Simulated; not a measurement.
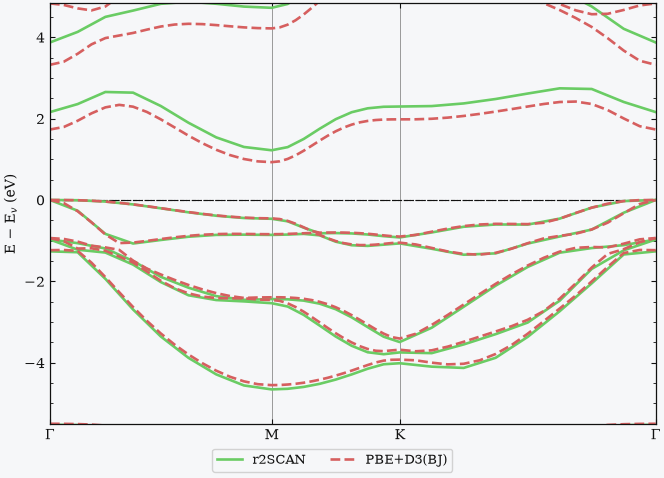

Band structures of SnSeS (slab), 3 atoms in the cell, by two methods on the same cell. Each is counted from its own valence-band top.

What changes from one method to the other?

r2SCAN gives a gap of 1.22 eV along the path and PBE+D3(BJ) gives a gap of 0.93 eV along the path.

Settings. r2SCAN: DFT r2SCAN, scalar-relativistic, plane waves, PAW, no spin polarisation, 12×12×1 k mesh, 500 eV cutoff, Gaussian smearing of 0.02 eV. PBE+D3(BJ): DFT PBE+D3(BJ), scalar-relativistic, plane waves, PAW, no spin polarisation, 12×12×1 k mesh, 420 eV cutoff, Gaussian smearing of 0.02 eV.

Of two timed runs behind this (inputs of 3 atoms), the shorter took 33 s of wall time and the longer 68 s, on one thread of Intel Xeon 6975P-C (Granite Rapids). The hosts were shared, so the times are rough. The program was a development build.
